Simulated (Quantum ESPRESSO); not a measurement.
# HfO₂: zone-centre modes as displacements

HfO₂, cubic, space group Fm3̄m (No. 225); a = 4.978 Å. Drawn are two of the zone-centre modes. The arrows give direction and relative size of each atom's displacement. Modes computed with LDA in Quantum ESPRESSO (a plane-wave cutoff of 680 eV and 8 × 8 × 8 k-points), at the computed lattice constants.

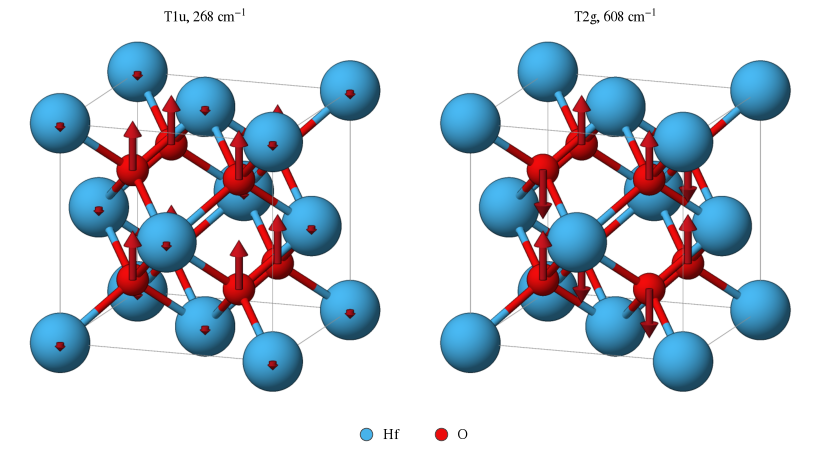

- The T1u mode at 268 cm⁻¹ is threefold, so the motion can also point elsewhere; in it O has 85 % of the kinetic energy. It absorbs infrared light.
- The T2g mode at 608 cm⁻¹ is threefold, so the motion can also point elsewhere; in it the Hf atom stays at rest and the O atoms move. It absorbs no infrared light.
- The electric field that a polar vibration sets up near the zone centre splits off a longitudinal mode at a higher frequency, which isn't drawn here.

Pure HfO₂ takes this form only at high temperature.

Measured cost of this study's runs, whether or not they are used above (LDA, HfO2, 3 atoms, k-mesh 8×8×8, cutoff 50 Ry), on shared hosts:

| program | run | hardware | wall time |
| --- | --- | --- | --- |
| Quantum ESPRESSO's pw.x | SCF | 4 MPI ranks of Arm Neoverse V2 | 5.8 s |
| Quantum ESPRESSO's ph.x | phonons by linear response | 4 MPI ranks of Arm Neoverse V2 | 87 s |
| Quantum ESPRESSO's dynmat.x | zone-centre modes, IR and Raman | 1 thread of Arm Neoverse V2 | 0.47 s |

Each time is that of one step. Some steps read the files of earlier runs, which need not all be listed here.

[This study's Quantum ESPRESSO runs used version 7.5.]
